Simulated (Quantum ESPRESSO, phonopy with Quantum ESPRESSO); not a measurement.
# Grüneisen parameters and expansion of AlP (F-43m), part 6 of 8

Aim: how the vibrations of AlP shift with volume, and the expansion that follows.

What experiment has found for this phase:
- heat capacity C_P per formula unit 42 J/mol/K and bulk modulus 86 GPa near room temperature (given in “High-Throughput Prediction of Finite-Temperature Properties using the Quasi-Harmonic Approximation”, 2016, arXiv:1603.06924)

Quantum ESPRESSO 7.5; DFT LDA, scalar-relativistic, plane waves, GBRV ultrasoft pseudopotentials.

So far. Step 5 (Zone-centre response): The Born charges sum to zero within 0.052 e; the rest is removed before use. Acoustic frequencies in this log differ from zero by the error of the sum rule, which ph.x does not impose. Step 6 (Forces on a displaced cell): At this level the gap is 1.41 eV on the k-mesh of the self-consistent run, which can miss the band edges.

The database entry behind the starting cell differs from later determinations by our own check (0.1 to 0.3 % short, probably kX units), so it need not match the best structure at ambient conditions.

**8. Phonons, V/V0 1**

This step: DFT LDA, scalar-relativistic, plane waves, GBRV ultrasoft pseudopotentials (phonopy with Quantum ESPRESSO 4.10.0 / 7.5).

It took 10 min on 8 threads of Arm Neoverse V2, shared host.

This step gave:

```yaml
point_group: -43m
highest_frequency: 494 cm⁻¹
debye_temperature_from_the_second_moment: 616 K
lowest_frequency_on_the_path: 0 cm⁻¹
zero_point_energy: 0.1129 eV/cell
gamma_frequencies: 0, 0, 0, 441.8, 441.8, 441.8 cm⁻¹ (negative: imaginary)
```

Phonopy, LO-TO term from ph.x's tensors. Phonon branches along the path, in cm⁻¹:

```
    point  branch 1  branch 2  branch 3  branch 4  branch 5  branch 6
        Γ         0         0         0       442       442       494
        X       141       141       360       408       408       408
        U       139       188       331       374       413       434
jump to K       139       189       331       374       413       434
        Γ         0         0         0       442       442       494
        L       106       106       338       400       426       426
        W       172       174       328       368       423       425
        X       141       141       360       408       408       408
```

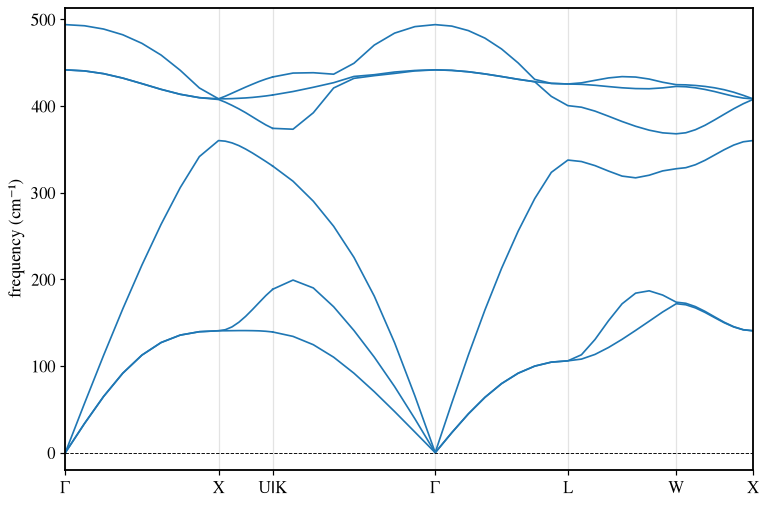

Phonon branches along the path.

Harmonic. Thermo, by row:

```
T (K)  F_vib (meV/atom)  S (J/mol-atom/K)  C_V (J/mol-atom/K)
    0             56.46                 0                   0
   50             56.31             1.198               3.067
  100             54.74             5.005               8.453
  150             51.03             9.371               13.23
  200             45.04             13.68                16.7
  250              36.9             17.68                  19
  300             26.79             21.28               20.52
  350              14.9             24.53               21.55
  400              1.42             27.46               22.27
  450             -13.5             30.11               22.78
  500            -29.74             32.53               23.17
  550            -47.19             34.75               23.46
  600            -65.73              36.8               23.68
  650            -85.31             38.71               23.86
  700            -105.8             40.48               24.01
  750            -127.2             42.14               24.12
  800            -149.5              43.7               24.22
  850            -172.5             45.17                24.3
  900            -196.3             46.56               24.37
  950            -220.8             47.88               24.43
 1000            -245.9             49.14               24.47
```

The modes has structure finer than the step of the table below, so its rows give means over 25 cm⁻¹, whole bins alone (the curve runs from -10 to 518 cm⁻¹). Peaks (cm⁻¹: height): Al 139.4: 0.0160, 431.5: 0.0499; P 139.4: 0.0152, 318.7: 0.0141, 431.5: 0.0475.

Phonopy on the run's constants, 19x19x19 mesh, Gaussian sigma 3.8 cm⁻¹. The modes by wavenumber; means over each step; values in 1/cm⁻¹/cell:

```
wavenumber (cm⁻¹)       Al        P
               25   1.5e-4   1.8e-4
               50   7.6e-4   8.7e-4
               75  0.00202  0.00231
              100  0.00594  0.00655
              125   0.0120   0.0124
              150   0.0114   0.0107
              175  0.00755  0.00675
              200  0.00250  0.00238
              225   1.0e-3  0.00138
              250  0.00139  0.00201
              275  0.00211  0.00332
              300  0.00328  0.00641
              325  0.00302  0.00987
              350   2.2e-4  0.00157
              375  0.00782  0.00231
              400   0.0102  0.00647
              425   0.0375   0.0356
              450  0.00821  0.00679
              475  0.00257  0.00194
              500   3.3e-4   2.7e-4
```

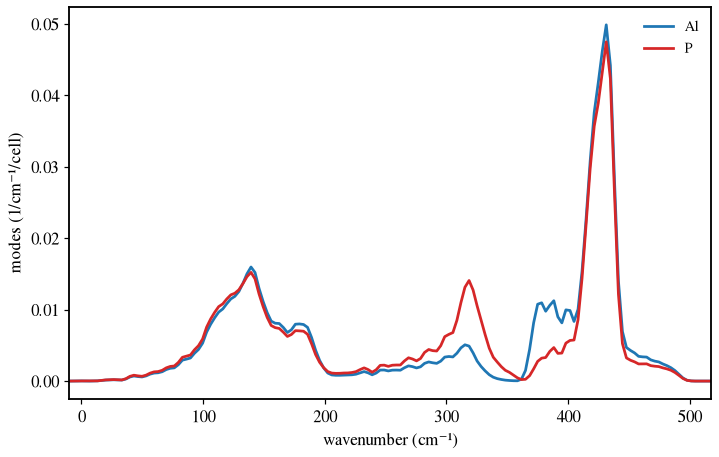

Modes against wavenumber.

No LO-TO term. Modes at Γ, with each element's share of the kinetic energy:

```
mode  frequency (cm⁻¹)  symmetry  Al %  P %
   1               0.0        T2    47   53
   2               0.0        T2    47   53
   3               0.0        T2    47   53
   4             441.8        T2    53   47
   5             441.8        T2    53   47
   6             441.8        T2    53   47
```

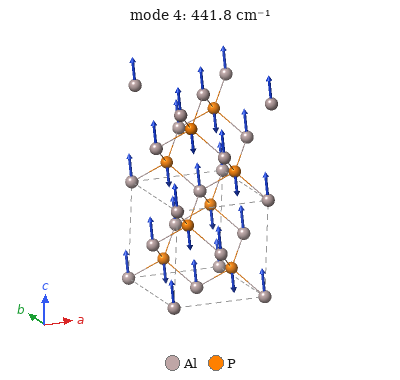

Displacement patterns of mode 4 at Γ; arrows are exaggerated. Bonds to atoms that aren't drawn are left out. 1×1×2 conventional cells are drawn. Some periodic images of atoms are drawn too.

No mode is imaginary beyond numerical noise along the path.

The time given is that of the 2 pw.x runs on displaced cells behind this step.

The supercell is 9.4 Å across at its narrowest and was not tested against a larger one: only its own wavevectors are exact, and acoustic branches between them, with the entropy at low temperature, can be off.

**9. Ground state at this cell, V/V0 1.015**

A tight ground state at this cell gives the energy of this member; its pressure is the stress at this cutoff, which can carry an offset from the finite basis.

This step: DFT LDA, scalar-relativistic, plane waves, GBRV ultrasoft pseudopotentials (Quantum ESPRESSO 7.5).

System of this step: AlP. Symmetry: F-43m, No. 216, cubic system. The conventional cell has a = 5.459 Å, b = 5.459 Å, c = 5.459 Å, α = 90.00°, β = 90.00°, γ = 90.00°. Nearest to Al lie 4 P at 2.36 Å. Nearest to P lie 4 Al at 2.36 Å. Farther neighbours are not listed.

File scf.in:

```
 &control
    calculation='scf',
    prefix='x',
    outdir='./tmp',
    pseudo_dir='./pseudo',
    tprnfor=.true.,
    tstress=.true.,
 /
 &system
    ibrav=0,
    nat=2,
    ntyp=2,
    ecutwfc=40.0,
    ecutrho=240.0,
    occupations='fixed',
    nbnd=6,
 /
 &electrons
    conv_thr=1.0d-12,
    mixing_beta=0.7,
    electron_maxstep=100,
 /
ATOMIC_SPECIES
 Al     26.9815  Al.upf
 P      30.9738  P.upf
CELL_PARAMETERS angstrom
     0.000000000    2.729741994    2.729741994
     2.729741994    0.000000000    2.729741994
     2.729741994    2.729741994    0.000000000
ATOMIC_POSITIONS crystal
 Al     0.000000000   0.000000000   0.000000000
 P      0.250000000   0.250000000   0.250000000
K_POINTS automatic
 8 8 8 0 0 0
```

On the command line:

```
$ OMP_NUM_THREADS=1 mpirun -n 8 pw.x -nk 8 -in scf.in > scf.out
```

The program printed:

```text
[banner, memory and clock lines left out]
Program PWSCF v.7.5

     Message from routine setup:
     using ibrav=0 with symmetry is DISCOURAGED, use correct ibrav instead

     G-vector sticks info

     bravais-lattice index     =            0
     lattice parameter (alat)  =       7.2952  a.u.
     unit-cell volume          =     274.5310 (a.u.)^3
     number of atoms/cell      =            2
     number of atomic types    =            2
     number of electrons       =         8.00
[...]
atom    2 type  2   force =     0.00000000   -0.00000000   -0.00000000

     Total force =     0.000000     Total SCF correction =     0.000000

     Computing stress (Cartesian axis) and pressure

          total   stress  (Ry/bohr**3)                   (kbar)     P=      -13.00
[...]
0.00000000  -0.00008840  -0.00000000            0.00      -13.00       -0.00
  -0.00000000  -0.00000000  -0.00008840           -0.00       -0.00      -13.00

     XML data file, charge density, pseudopotentials, collected wavefunctions
[key lines of the parts left out:]
!    total energy              =     -22.29315387 Ry
convergence has been achieved in  10 iterations
```

Run time: 1.6 s. Hardware: 8 MPI ranks.

At this level the gap is 1.44 eV on the k-mesh of the self-consistent run, which can miss the band edges.

**10. Born charges and dielectric tensor**

In a polar crystal the Born charges and ε∞ give the long-range dipole term that a finite supercell misses. They are those of this k-mesh and were not tested on a denser one; where the gap is small they converge slowly, and the LO modes with them.

File ph.in:

```
phonons
 &inputph
    prefix='x',
    outdir='./tmp',
    fildyn='x.dyn',
    tr2_ph=1.0d-18,
    epsil=.true.,
 /
0.000000000 0.000000000 0.000000000
```

scf.in is that of step 9.

On the command line:

```
$ OMP_NUM_THREADS=1 mpirun -n 8 ph.x -nk 8 -in ph.in > ph.out
```

The program printed:

```text
[banner, memory and clock lines left out]
Program PHONON v.7.5

     ./tmp/x.save/

     IMPORTANT: XC functional enforced from input :
     Exchange-correlation= PZ
                           (   1   1   0   0   0   0   0)
     Any further DFT definition will be discarded
     Please, verify this is what you really want

     G-vector sticks info

     Reading collected, re-writing distributed wavefunctions in ./tmp/

     Number and degeneracy of irreps per q-point
       N         xq(1)         xq(2)         xq(3)   N irreps
[...]
freq (    1) =      -0.288251 [THz] =      -9.615035 [cm-1]
     freq (    2) =      -0.288251 [THz] =      -9.615035 [cm-1]
     freq (    3) =      -0.288251 [THz] =      -9.615035 [cm-1]
     freq (    4) =      12.997573 [THz] =     433.552358 [cm-1]
     freq (    5) =      12.997573 [THz] =     433.552358 [cm-1]
     freq (    6) =      12.997573 [THz] =     433.552358 [cm-1]
 **************************************************************************

     Mode symmetry, T_d (-43m)  point group:

     freq (   1-   3) =         -9.6  [cm-1]   --> T_2  G_15 P_4   I+R
     freq (   4-   6) =        433.6  [cm-1]   --> T_2  G_15 P_4   I+R
```

Run time: 14 s. Hardware: 8 MPI ranks; 1.8 min of CPU time.

The Born charges sum to zero within 0.052 e; the rest is removed before use. Acoustic frequencies in this log differ from zero by the error of the sum rule, which ph.x does not impose.

**11. A displaced supercell**

One atom (for the harmonic constants) or a pair of atoms (for the cubic ones) is moved by a few hundredths of an ångström; the forces on all atoms give a column of force constants. The threshold is tight because the forces are small.

System of this step: AlP. The cell holds 54 atoms: 27 Al and 27 P. Its edges and angles: a = 11.581 Å, b = 11.581 Å, c = 11.581 Å, α = 60.0°, β = 60.0°, γ = 60.0°. It derives from AlP, repeated 3×3×3.

File disp-00001.in:

```
 &control
    calculation='scf',
    prefix='x',
    outdir='./tmp',
    pseudo_dir='./pseudo',
    tprnfor=.true.,
    disk_io='none',
 /
 &system
    ibrav=0,
    nat=54,
    ntyp=2,
    ecutwfc=40.0,
    ecutrho=240.0,
    occupations='fixed',
    nbnd=110,
 /
 &electrons
    conv_thr=1.0d-11,
    mixing_beta=0.7,
    electron_maxstep=100,
 /
ATOMIC_SPECIES
 Al     26.9815  Al.upf
 P      30.9738  P.upf
CELL_PARAMETERS angstrom
     0.000000000    8.189225981    8.189225981
     8.189225981    0.000000000    8.189225981
     8.189225981    8.189225981    0.000000000
ATOMIC_POSITIONS crystal
 Al     0.001726920   0.000000000   0.000000000
 Al     0.333333333   0.000000000   0.000000000
 Al     0.666666667   0.000000000   0.000000000
 Al     0.000000000   0.333333333   0.000000000
 Al     0.333333333   0.333333333   0.000000000
 Al     0.666666667   0.333333333   0.000000000
 Al     0.000000000   0.666666667   0.000000000
 Al     0.333333333   0.666666667   0.000000000
 Al     0.666666667   0.666666667   0.000000000
 Al     0.000000000   0.000000000   0.333333333
 Al     0.333333333   0.000000000   0.333333333
 Al     0.666666667   0.000000000   0.333333333
 Al     0.000000000   0.333333333   0.333333333
 Al     0.333333333   0.333333333   0.333333333
 Al     0.666666667   0.333333333   0.333333333
 Al     0.000000000   0.666666667   0.333333333
 Al     0.333333333   0.666666667   0.333333333
 Al     0.666666667   0.666666667   0.333333333
 Al     0.000000000   0.000000000   0.666666667
 Al     0.333333333   0.000000000   0.666666667
 Al     0.666666667   0.000000000   0.666666667
 Al     0.000000000   0.333333333   0.666666667
 Al     0.333333333   0.333333333   0.666666667
 Al     0.666666667   0.333333333   0.666666667
 Al     0.000000000   0.666666667   0.666666667
 Al     0.333333333   0.666666667   0.666666667
 Al     0.666666667   0.666666667   0.666666667
 P      0.083333333   0.083333333   0.083333333
 P      0.416666667   0.083333333   0.083333333
 P      0.750000000   0.083333333   0.083333333
 P      0.083333333   0.416666667   0.083333333
 P      0.416666667   0.416666667   0.083333333
 P      0.750000000   0.416666667   0.083333333
 P      0.083333333   0.750000000   0.083333333
 P      0.416666667   0.750000000   0.083333333
 P      0.750000000   0.750000000   0.083333333
 P      0.083333333   0.083333333   0.416666667
 P      0.416666667   0.083333333   0.416666667
 P      0.750000000   0.083333333   0.416666667
 P      0.083333333   0.416666667   0.416666667
 P      0.416666667   0.416666667   0.416666667
 P      0.750000000   0.416666667   0.416666667
 P      0.083333333   0.750000000   0.416666667
 P      0.416666667   0.750000000   0.416666667
 P      0.750000000   0.750000000   0.416666667
 P      0.083333333   0.083333333   0.750000000
 P      0.416666667   0.083333333   0.750000000
 P      0.750000000   0.083333333   0.750000000
 P      0.083333333   0.416666667   0.750000000
 P      0.416666667   0.416666667   0.750000000
 P      0.750000000   0.416666667   0.750000000
 P      0.083333333   0.750000000   0.750000000
 P      0.416666667   0.750000000   0.750000000
 P      0.750000000   0.750000000   0.750000000
K_POINTS automatic
 2 2 2 0 0 0
```

On the command line:

```
$ OMP_NUM_THREADS=1 mpirun -n 4 pw.x -nk 4 -in disp-00001.in > disp-00001.out
```

The program printed:

```text
[banner, memory and clock lines left out]
Program PWSCF v.7.5

     Message from routine setup:
     using ibrav=0 with symmetry is DISCOURAGED, use correct ibrav instead

     G-vector sticks info

     bravais-lattice index     =            0
     lattice parameter (alat)  =      21.8855  a.u.
     unit-cell volume          =    7412.3371 (a.u.)^3
     number of atoms/cell      =           54
     number of atomic types    =            2
     number of electrons       =       216.00
[...]
atom    1 type  1   force =    -0.00022515   -0.00596057   -0.00596057
     atom    2 type  1   force =    -0.00017004    0.00039712    0.00039712
     atom    3 type  1   force =     0.00017369    0.00039160    0.00039160
[...]
atom   53 type  2   force =     0.00003526    0.00000822    0.00000822
     atom   54 type  2   force =     0.00000007   -0.00001137   -0.00001137

     Total force =     0.010301     Total SCF correction =     0.000002
     Message from routine punch:
     Nothing written, as per user request (disk_io='none')
[key lines of the parts left out:]
!    total energy              =    -601.89794576 Ry
convergence has been achieved in  16 iterations
```

Elapsed: 9.6 min, on 4 MPI ranks.

**12. Phonons, V/V0 1.015**

This step: DFT LDA, scalar-relativistic, plane waves, GBRV ultrasoft pseudopotentials (phonopy with Quantum ESPRESSO 4.10.0 / 7.5).

The job ended after 10 min (8 threads; 80 min of CPU time).

No mode is imaginary beyond numerical noise along the path. The highest zone-centre mode (no LO–TO term) moved by -1.8 % for a volume change of +1.5 %.

The time given is that of the 2 pw.x runs on displaced cells behind this step.

**13. Self-consistent run, V/V0 0.985**

A tight ground state at this cell gives the energy of this member; its pressure is the stress at this cutoff, which can carry an offset from the finite basis.

This step: DFT LDA, scalar-relativistic, plane waves, GBRV ultrasoft pseudopotentials (Quantum ESPRESSO 7.5).

System of this step: AlP. The structure is cubic, space group F-43m (No. 216). The conventional cell has a = 5.405 Å, b = 5.405 Å, c = 5.405 Å, α = 90.00°, β = 90.00°, γ = 90.00°. Nearest to Al lie 4 P at 2.34 Å. Nearest to P lie 4 Al at 2.34 Å. Farther neighbours are not listed.

Edit scf.in of step 10 so:

```diff
@@ -26,5 +26,5 @@
 CELL_PARAMETERS angstrom
-     0.000000000    2.729741994    2.729741994
-     2.729741994    0.000000000    2.729741994
-     2.729741994    2.729741994    0.000000000
+     0.000000000    2.702578580    2.702578580
+     2.702578580    0.000000000    2.702578580
+     2.702578580    2.702578580    0.000000000
 ATOMIC_POSITIONS crystal
```

On the command line:

```
$ OMP_NUM_THREADS=1 mpirun -n 8 pw.x -nk 8 -in scf.in > scf.out
```

The program printed:

```text
[banner, memory and clock lines left out]
Program PWSCF v.7.5

     Message from routine setup:
     using ibrav=0 with symmetry is DISCOURAGED, use correct ibrav instead

     G-vector sticks info

     bravais-lattice index     =            0
     lattice parameter (alat)  =       7.2226  a.u.
     unit-cell volume          =     266.4168 (a.u.)^3
     number of atoms/cell      =            2
     number of atomic types    =            2
     number of electrons       =         8.00
[...]
atom    2 type  2   force =     0.00000000    0.00000000   -0.00000000

     Total force =     0.000000     Total SCF correction =     0.000000

     Computing stress (Cartesian axis) and pressure

          total   stress  (Ry/bohr**3)                   (kbar)     P=       14.03
[...]
0.00000000   0.00009540  -0.00000000            0.00       14.03       -0.00
  -0.00000000  -0.00000000   0.00009540           -0.00       -0.00       14.03

     XML data file, charge density, pseudopotentials, collected wavefunctions
[key lines of the parts left out:]
!    total energy              =     -22.29313868 Ry
convergence has been achieved in  12 iterations
```

Elapsed: 1.7 s, on 8 MPI ranks.

The run ends at a pressure of 1.40 GPa.

**14. Born charges and dielectric tensor**

In a polar crystal the Born charges and ε∞ give the long-range dipole term that a finite supercell misses. They are those of this k-mesh and were not tested on a denser one; where the gap is small they converge slowly, and the LO modes with them.

ph.in is that of step 10.

scf.in is that of step 13.

On the command line:

```
$ OMP_NUM_THREADS=1 mpirun -n 8 ph.x -nk 8 -in ph.in > ph.out
```

The program printed:

```text
[banner, memory and clock lines left out]
Program PHONON v.7.5

     ./tmp/x.save/

     IMPORTANT: XC functional enforced from input :
     Exchange-correlation= PZ
                           (   1   1   0   0   0   0   0)
     Any further DFT definition will be discarded
     Please, verify this is what you really want

     G-vector sticks info

     Reading collected, re-writing distributed wavefunctions in ./tmp/

     Number and degeneracy of irreps per q-point
       N         xq(1)         xq(2)         xq(3)   N irreps
[...]
freq (    1) =      -0.214759 [THz] =      -7.163578 [cm-1]
     freq (    2) =      -0.214759 [THz] =      -7.163578 [cm-1]
     freq (    3) =      -0.214759 [THz] =      -7.163578 [cm-1]
     freq (    4) =      13.481023 [THz] =     449.678527 [cm-1]
     freq (    5) =      13.481023 [THz] =     449.678527 [cm-1]
     freq (    6) =      13.481023 [THz] =     449.678527 [cm-1]
 **************************************************************************

     Mode symmetry, T_d (-43m)  point group:

     freq (   1-   3) =         -7.2  [cm-1]   --> T_2  G_15 P_4   I+R
     freq (   4-   6) =        449.7  [cm-1]   --> T_2  G_15 P_4   I+R
```

Wall time 13 s (8 MPI ranks); 1.8 min of CPU time.

ε∞:

```
8.61 0.00 0.00
0.00 8.61 0.00
0.00 0.00 8.61
```

The Born charges sum to zero within 0.053 e; the rest is removed before use. Acoustic frequencies in this log differ from zero by the error of the sum rule, which ph.x does not impose.

**15. A displaced supercell**

One atom (for the harmonic constants) or a pair of atoms (for the cubic ones) is moved by a few hundredths of an ångström; the forces on all atoms give a column of force constants. The threshold is tight because the forces are small.

System of this step: AlP. The cell holds 54 atoms: 27 Al and 27 P. Its edges and angles: a = 11.466 Å, b = 11.466 Å, c = 11.466 Å, α = 60.0°, β = 60.0°, γ = 60.0°. It derives from AlP, repeated 3×3×3.

Edit disp-00001.in of step 11 so:

```diff
@@ -26,7 +26,7 @@
 CELL_PARAMETERS angstrom
-     0.000000000    8.189225981    8.189225981
-     8.189225981    0.000000000    8.189225981
-     8.189225981    8.189225981    0.000000000
+     0.000000000    8.107735739    8.107735739
+     8.107735739    0.000000000    8.107735739
+     8.107735739    8.107735739    0.000000000
 ATOMIC_POSITIONS crystal
- Al     0.001726920   0.000000000   0.000000000
+ Al     0.001744277   0.000000000   0.000000000
  Al     0.333333333   0.000000000   0.000000000
```

On the command line:

```
$ OMP_NUM_THREADS=1 mpirun -n 4 pw.x -nk 4 -in disp-00001.in > disp-00001.out
```

The program printed:

```text
[banner, memory and clock lines left out]
Program PWSCF v.7.5

     Message from routine setup:
     using ibrav=0 with symmetry is DISCOURAGED, use correct ibrav instead

     G-vector sticks info

     bravais-lattice index     =            0
     lattice parameter (alat)  =      21.6677  a.u.
     unit-cell volume          =    7193.2533 (a.u.)^3
     number of atoms/cell      =           54
     number of atomic types    =            2
     number of electrons       =       216.00
[...]
atom    1 type  1   force =    -0.00024723   -0.00641647   -0.00641647
     atom    2 type  1   force =    -0.00016976    0.00040822    0.00040822
     atom    3 type  1   force =     0.00017336    0.00040257    0.00040257
[...]
atom   53 type  2   force =     0.00003579    0.00000792    0.00000792
     atom   54 type  2   force =     0.00000005   -0.00001179   -0.00001179

     Total force =     0.011168     Total SCF correction =     0.000002
     Message from routine punch:
     Nothing written, as per user request (disk_io='none')
[key lines of the parts left out:]
!    total energy              =    -601.89696358 Ry
convergence has been achieved in  17 iterations
```

The job ended after 10 min (4 MPI ranks; 40 min of CPU time).

(Continued in part 7 of 8.)

[Logs are printed without paths, hosts, clocks, repeated set-up lines and the standing remarks that a program may print on its own settings, such as how far it seeks lower states.]

[Hosts, paths, dates, database ids (printed as entryN), source tags and the programs' standing remarks are cut or masked in the printed files.]

[A step with changed settings may run another functional than the one named; its input shows which.]

[Of the runs on displaced cells, only some may be shown.]
